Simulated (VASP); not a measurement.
# Neighbours in La₃In, shell by shell

La₃In (space group Pm3̄m, No. 221); a = 4.966 Å. The picture shows the structure after relaxing cell and atoms with PBEsol in VASP.

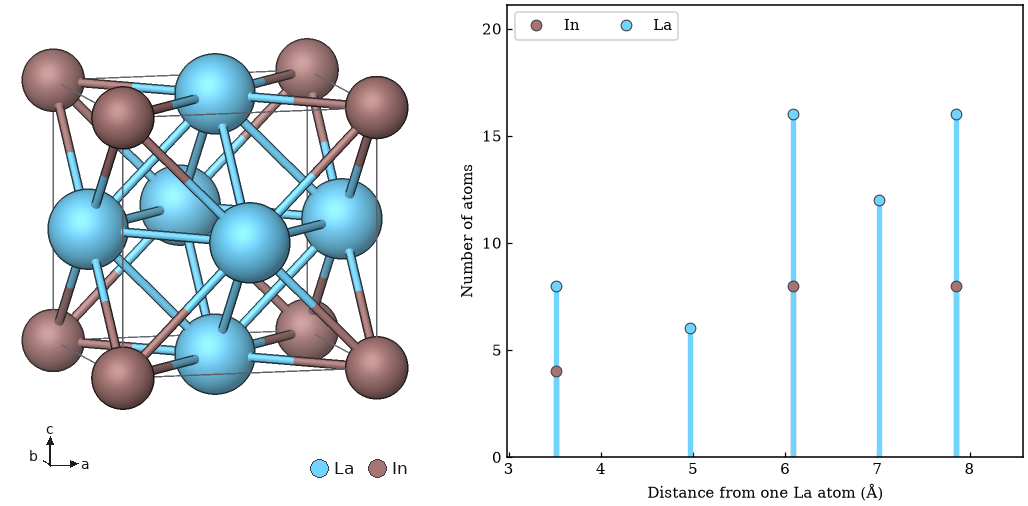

Counting outward from one La, the atoms come in shells: 4 In at 3.51 Å, 8 La at 3.51 Å, 6 La at 4.97 Å and 8 In at 6.08 Å. These are the distances at which a pair distribution function of the crystal peaks. The nearest other La atoms lie 3.51 Å away, 1.00 times as far as the first shell.

| distance (Å) | element | atoms |
| --- | --- | --- |
| 3.511 | In | 4 |
| 3.511 | La | 8 |
| 4.966 | La | 6 |
| 6.082 | In | 8 |
| 6.082 | La | 16 |
| 7.023 | La | 12 |
| 7.852 | In | 8 |
| 7.852 | La | 16 |

Run time: 43 s on 8 MPI ranks of AMD EPYC 9R45 (Zen 5), shared host (VASP, cell relaxation, PBEsol, La3In, 4 atoms, k-mesh 8×8×8, cutoff 450 eV).
